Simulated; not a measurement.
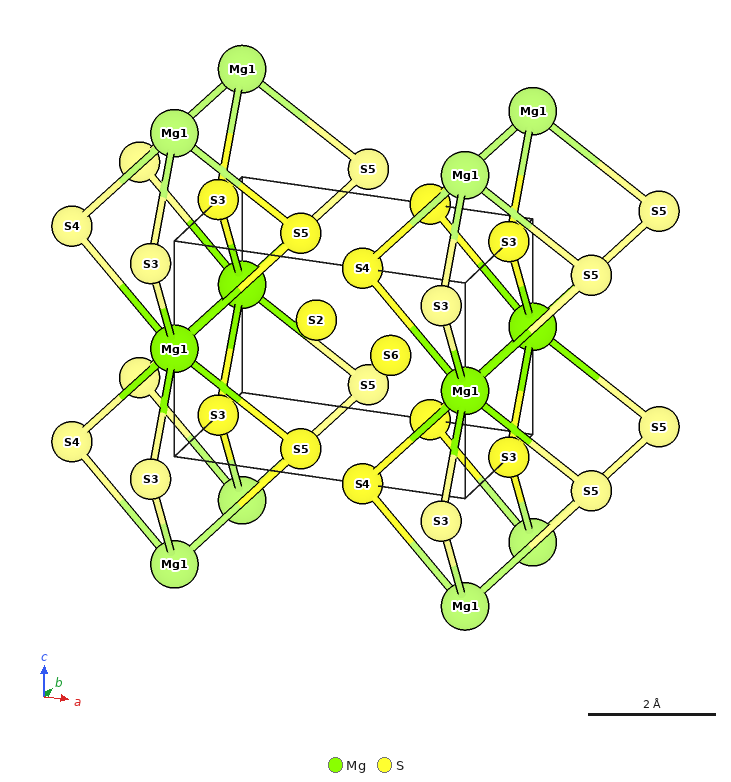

The structure (ball-and-stick view of the cell of the calculation, seen slightly off an axis; neighbours outside the cell are drawn fainter; atoms are numbered from 1 in the order of the input). An atom can appear more than once, as a periodic image.

Band-structure calculation of MgS5

- system: MgS5 (P-62m, 6 atoms in the cell)
- method: DFT PBE, scalar-relativistic, plane waves, PAW, no spin polarisation

The structure was made by a generator, so it may or may not be a known phase. Figures and captions count atoms from 1; the log counts them from 0 in places.

## Input file
```yaml
crystal:
  lattice:
    - [6.0111244787, 0.0, 0.0]
    - [-3.0055622393, 5.2057865038, 0.0]
    - [0.0, 0.0, 3.4545839267]
  atoms:
    - { symbol: Mg, position: [0.0, 0.0, 0.5] }
    - { symbol: S, position: [0.3333333333, 0.6666666667, 0.5] }
    - { symbol: S, position: [0.0, 0.6472820754, 0.0] }
    - { symbol: S, position: [0.6472820754, 0.0, 0.0] }
    - { symbol: S, position: [0.3527179246, 0.3527179246, 0.0] }
    - { symbol: S, position: [0.6666666667, 0.3333333333, 0.5] }
basis:
  ecutwfc: 420
kpoints:
  mp_grid: { grid: [6, 6, 12] }
  band_path:
    path:
      - [[0.0, 0.0, 0.0], [0.5, 0.0, 0.0], [0.33333333, 0.33333333, 0.0], [0.0, 0.0, 0.0], [0.0, 0.0, 0.5], [0.5, 0.0, 0.5], [0.33333333, 0.33333333, 0.5], [0.0, 0.0, 0.5]]
      - [[0.5, 0.0, 0.5], [0.5, 0.0, 0.0]]
      - [[0.33333333, 0.33333333, 0.5], [0.33333333, 0.33333333, 0.0]]
    npoints: 14
hamiltonian:
  xc: pbe
scf:
  occupations: { method: gaussian, width: 0.1 }
  n_extra_bands: 15
output:
  forces: true
  stress: true
  eigenvalues: true
  populations: true
  dos: { projected: true, de: 0.02, nscf_kmesh: { grid: [8, 8, 15] } }
  bader: true
  write_density: true
  write_potential: true
  elf: true
  volumetric_format: npy
```

Hardware: 1 thread of Arm Neoverse V1, 24 GiB of memory available, shared host.

Run as:
```bash
dft run input.yaml --threads 1 --pin off --max-ram 2560MiB --backend cpu --events-out ev --progress --plain --runs-dir out
```

## Log
```
scf.n_extra_bands = 15 over 20 filled bands (N_el = 40.0): the run solves 35 bands
Engine: dft, aarch64-unknown-linux-gnu
Pseudopotentials: kind: paw
Pseudopotential: Mg, paw, valence charge 10, recommended cutoff 420 eV (normal), Mg.paw
Pseudopotential: S, paw, valence charge 6, recommended cutoff 420 eV (normal), S.paw
Functional definition: PBE
  parameter kappa = 0.804
  parameter beta = 0.06672455060314922
  exchange = pbe_x(kappa = kappa, mu = beta*pi^2/3)
  correlation = pbe_c(beta = beta)
Crystal: 6 atoms, lattice volume = 108.103 Å³
Basis set: ecut = 420 eV, 2105 PW (Γ), exchange–correlation on 90×90×48 points (8 copies of the dense FFT grid, shifted against one another)
Bands: 35, of which v1, the nominal top of the filled ones, is band 20 counted from 1 (19 counted from 0)
Symmetry: 12 space group operations
Space group: P-62m (ITA 189), of the structure as read, at distance tolerance 4.8e-5 Å
k-points: 49 of 432 (time reversal used)
Non-local potential: Mg, projectors of the file, l = 0: 3, l = 1: 2, l = 2: 1
Non-local potential: S, projectors of the file, l = 0: 2, l = 1: 2, l = 2: 2
PAW form: soft (Blöchl's): semilocal exchange-correlation on the pseudo side does not see the compensation charge
PAW one-centre angular grid: Mg, 110 points (default); XC on 64 Gauss nodes
PAW one-centre angular grid: S, 110 points (default); XC on 64 Gauss nodes
Initial density: superposition of atomic densities (neutral atoms: chi_scale 0, normalization atom), corrected by the library's trained network
Initial wavefunctions: pseudopotential atomic-orbital guess
Functional: x = pbe(κ = 0.804, μ = 0.2195149727645171), c = pbe(β = 0.06672455060314922)
SCF iter   1: F=—  HF=-6432.207480 eV  |F-HF|=—  |Δ(HF+E_count)|=         —  Δρ=3.85e-3  dr2=1.19e-2  ethr=1.77e-3  ⟨swp⟩=7.3  Hψ=8113  notcnv=0  defer=192
preconditioner: auto → Kerker (q_TF=auto, 2.312 Å⁻¹)  [metal: Δε(μ)=0.027 eV  Ē_g=12.242 eV  σ=0.100 eV  W_gap=0.15  n_scr=26 (ndim 8)  ℏωp=20.2 eV  f_vac=0.000  D(μ)=2.24/eV (n_scr^D=8)]
SCF iter   2: F=—  HF=-6432.209155 eV  |F-HF|=—  |Δ(HF+E_count)|=   1.67e-3  Δρ=2.22e-3  dr2=4.42e-3  ethr=2.97e-5  ⟨swp⟩=1.1  Hψ=2114  notcnv=0  defer=231
SCF iter   3: F=—  HF=-6432.210088 eV  |F-HF|=—  |Δ(HF+E_count)|=   9.33e-4  Δρ=2.63e-4  dr2=9.81e-5  ethr=1.10e-5  ⟨swp⟩=2.2  Hψ=1954  notcnv=0  defer=231
SCF iter   4: F=—  HF=-6432.210358 eV  |F-HF|=—  |Δ(HF+E_count)|=   2.70e-4  Δρ=5.24e-5  dr2=3.98e-6  ethr=2.45e-7  ⟨swp⟩=2.6  Hψ=2000  notcnv=0  defer=231
SCF iter   5: F=—  HF=-6432.210359 eV  |F-HF|=—  |Δ(HF+E_count)|=   9.31e-7  Δρ=1.87e-5  dr2=6.37e-7  ethr=9.95e-9  ⟨swp⟩=2.4  Hψ=2199  notcnv=0  defer=231
SCF iter   6: F=-6432.210359 eV  HF=-6432.210359 eV  |F-HF|=2.40e-8  |Δ(HF+E_count)|=   1.33e-7  Δρ=6.01e-6  dr2=4.71e-8  ethr=2.50e-10  ⟨swp⟩=11.6  Hψ=12357  notcnv=0
SCF 1 converged in 6 iterations: F = -6432.210359 eV  dr2 = 4.71e-8
  greatest PAW one-centre occupation: 1.000 electrons in one spin orbital (limit 2), on the Mg atom at site 0 (counted from 0), in its partial waves of l = 0
```

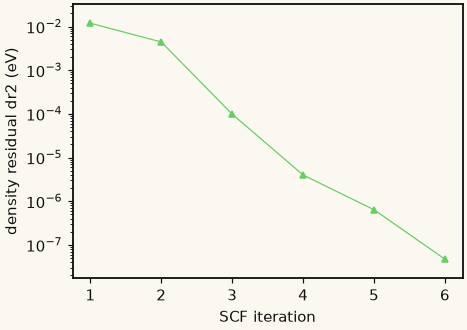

Convergence of the self-consistent field: density residual dr2 against the SCF iteration. The residual falls at every step.

```
NSCF: frozen V_eff on 129 k-points
NSCF: frozen V_eff on 80 k-points
SCF converged after 6 iterations
Free energy (F): -6432.210359 eV
Harris-Foulkes:  -6432.210359 eV  (|F-HF|=2.40e-8)
Internal energy: -6432.199126 eV  (E = F + TS)
E sigma→0 (E₀):  -6432.204743 eV
Entropy (-TS):   -0.011233 eV (-1.872 meV/atom)
Fermi energy:    7.667986 eV
--- Per-component energies (eV) ---
  E_band       = -311.032776
  E_kinetic    = 599.291927
  E_local      = -2045.249300  (includes V_loc(G=0)·N_el)
  E_nonlocal   = 242.008622
  E_hartree    = 708.056643
  E_xc         = -510.260513
  E_vxc        = -469.215371  (∫ρ·V_xc dr)
  E_paw        = -3293.765944  (= ΣΔE_a)
  E_vpaw       = -53.981609  (= ΣTr[D̂ρ^β])
  E_aug_tail   = 0.000007  (compensation charges beyond the density's cutoff)
  E_ewald      = -2132.280569
  E_smearing   = -0.011233  (= −TS)
  E_closure    = -0.000000  (closes the sum)
  Σ components = -6432.210359   (vs F -6432.210359, Δ=0.00e0)
--- Forces (eV/Å), atoms counted from 1 ---
  atom   1  Mg     0.00000000     0.00000000     0.00000000
  atom   2  S      0.00000000    -0.00000000     0.00000000
  atom   3  S      0.00023906    -0.00041407     0.00000000
  atom   4  S     -0.00047813     0.00000000     0.00000000
  atom   5  S      0.00023906     0.00041407     0.00000000
  atom   6  S     -0.00000000    -0.00000000     0.00000000
  max |Σ_I F_I| component: 6.40e-18 eV/Å
--- Stress (GPa, compression-positive) ---
        0.007149      -0.000000      -0.000000
       -0.000000       0.007149       0.000000
       -0.000000       0.000000      -0.015581
  P = ⅓ Tr σ = -0.0004 GPa (-0.004 kbar)
--- Band table (eV; the first three rows and the last of 49) ---
  k-point 0: bands = ["-68.7006", "-35.4618", "-35.4618", "-35.4393", "-8.5404", "-5.8964", "-5.3573", "-5.3573", "-2.4601", "1.5066", "1.5066", "3.0650", "3.8513", "5.1717", "5.1717", "5.6414", "6.0857", "6.0857", "6.3535", "7.1462", "7.1462", "9.0465", "9.0465", "9.6386", "11.6159", "11.9960", "13.3236", "13.3236", "15.1054", "15.1054", "15.9201", "15.9201", "16.3441", "17.0842", "17.0909"]
  k-point 1: bands = ["-68.7006", "-35.4618", "-35.4618", "-35.4397", "-8.4688", "-5.8480", "-5.3108", "-5.3108", "-2.5971", "1.5735", "1.5735", "2.6127", "4.4337", "4.6346", "4.8407", "4.8407", "5.7987", "5.7987", "7.3638", "7.6855", "7.6855", "8.8322", "8.8322", "9.1952", "11.9127", "12.1859", "13.1826", "13.1826", "15.5002", "15.5002", "16.1757", "16.1757", "16.4076", "16.5230", "17.3593"]
  k-point 2: bands = ["-68.7005", "-35.4616", "-35.4616", "-35.4409", "-8.2552", "-5.7091", "-5.1775", "-5.1775", "-3.0106", "1.7653", "1.7653", "2.1789", "3.4177", "3.9498", "3.9498", "5.2288", "5.7731", "5.7731", "8.1782", "8.1782", "8.3425", "8.4042", "8.4042", "8.5773", "12.3058", "12.7893", "13.2442", "13.2442", "15.7356", "15.9001", "15.9001", "16.4877", "16.4877", "17.0667", "17.2775"]
  k-point 48: bands = ["-68.7003", "-35.4612", "-35.4612", "-35.4458", "-5.6166", "-5.6166", "-5.2723", "-5.2723", "-4.8227", "0.6993", "1.8293", "1.8293", "2.4886", "2.4886", "3.7523", "5.5420", "5.8991", "6.0607", "6.0607", "6.8978", "7.8748", "7.8748", "9.0745", "9.0745", "11.6920", "12.7293", "12.7293", "12.8478", "15.9986", "15.9986", "17.7043", "17.7043", "17.9821", "18.4513", "18.7721"]
--- Löwdin populations: 6 sites ---
  site symbol       q [e]
     0     Mg      8.6584
     1      S      5.9229
     2      S      6.3464
     3      S      6.3464
     4      S      6.3464
     5      S      5.9229
  spilling = 0.011415 (of n_electrons = 40.000000)
--- Bader charges: 6 sites ---
  site symbol  charge [e]  shift [e]
     0     Mg      1.6112     0.0002
     1      S      0.0101     0.0000
     2      S     -0.5438     0.0001
     3      S     -0.5438     0.0001
     4      S     -0.5438     0.0001
     5      S      0.0101     0.0000
  estimated error of the sums over rays = 2.6e-4 e
```

## File bader_charges.tsv
```
# site	symbol	x_ang	y_ang	z_ang	partial_charge_e	electrons	volume_ang3	relative_density_drop	shared_charge_e	partial_wave_shift_e
# quadrature_error_electrons = 2.6e-4
0	Mg	0.0000	0.0000	1.7273	1.61121	10.38879	7.10	-	1.61121	0.00024
1	S	0.0000	3.4705	1.7273	0.01011	15.98989	17.77	-	0.01011	0.00002
2	S	-1.9454	3.3696	0.0000	-0.54381	16.54381	21.82	-	-0.54381	0.00009
3	S	3.8909	0.0000	0.0000	-0.54381	16.54381	21.82	-	-0.54381	0.00009
4	S	1.0601	1.8362	0.0000	-0.54381	16.54381	21.82	-	-0.54381	0.00009
5	S	3.0056	1.7353	1.7273	0.01012	15.98988	17.77	-	0.01012	0.00002
```

## File populations.tsv
```
# site	symbol	l	j	q
# orbitals = lowdin
# n_electrons = 40.000000
# spilling = 0.011415
0	Mg	0_2S	-	1.999056
0	Mg	0_3S	-	0.659394
0	Mg	1_2P	-	5.999943
1	S	0_3S	-	1.959309
1	S	1_3P	-	3.963575
2	S	0_3S	-	1.926680
2	S	1_3P	-	4.419739
3	S	0_3S	-	1.926680
3	S	1_3P	-	4.419739
4	S	0_3S	-	1.926680
4	S	1_3P	-	4.419739
5	S	0_3S	-	1.959309
5	S	1_3P	-	3.963575
```

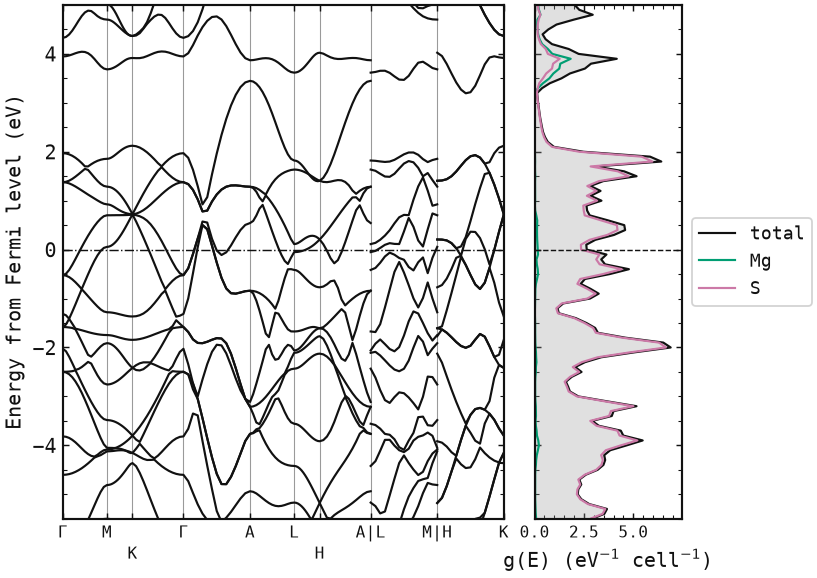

Band structure along Γ–M–K–Γ–A–L–H–A|L–M|H–K and density of states (projected on Löwdin-orthogonalised atomic shells), with energies from the Fermi level. Bands cross the Fermi level: a metal at this level of theory.

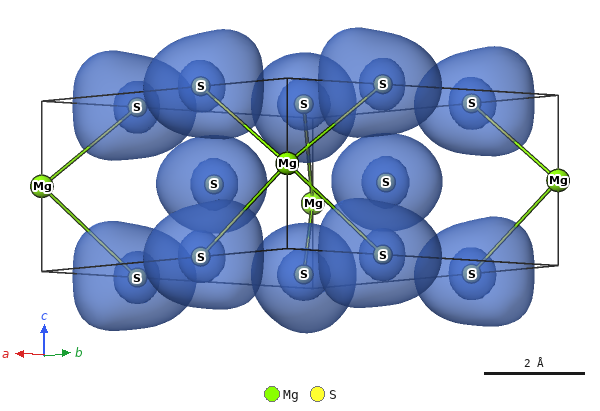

Isosurface of the ELF at 0.65 (blue), seen at an oblique angle. Only the valence region is drawn (cores and ρ < 0.01 e/Å³ removed). Sticks mark near contacts. The outline is the cell set on symmetry axes. Along the contacts the grid gives the following. Mg–S (2.73 Å): the ELF is about 0.70 at the midpoint (a polar contact without a shared pair, in a metal). The fields are those of the smooth PAW valence density.

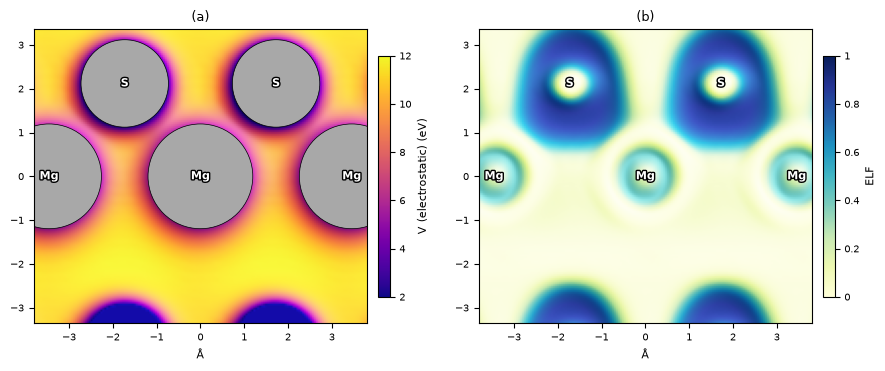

(a) electrostatic potential (local pseudopotential plus Hartree) felt by an electron; (b) ELF on the (11̄0) plane of the conventional cell. Grey discs, where drawn, cover atomic cores. The section cuts through Mg and S sites. Mg–S (2.73 Å): the ELF is about 0.70 at the midpoint. Outside the cores the potential energy rises away from the atoms and is highest about 1.9 Å from the nearest atoms; outside the discs it spans about 9 eV, and its zero is arbitrary.

## Results in brief

```json
{"quantity": "outcome", "value": "converged"}
{"quantity": "space group (tolerance 0.01 Å)", "value": "P-62m (189)"}
{"quantity": "electrons treated", "value": "40"}
{"quantity": "free energy", "value": "−6432.2104 eV"}
{"quantity": "Fermi energy", "value": "7.668 eV"}
{"quantity": "gap on the k-point mesh", "value": "none (metallic)"}
{"quantity": "pressure", "value": "0.00 GPa"}
{"quantity": "largest force (length of the vector)", "value": "under 0.001 eV/Å"}
{"quantity": "wall time", "value": "99 s"}
{"quantity": "peak memory", "value": "0.52 GiB"}
```
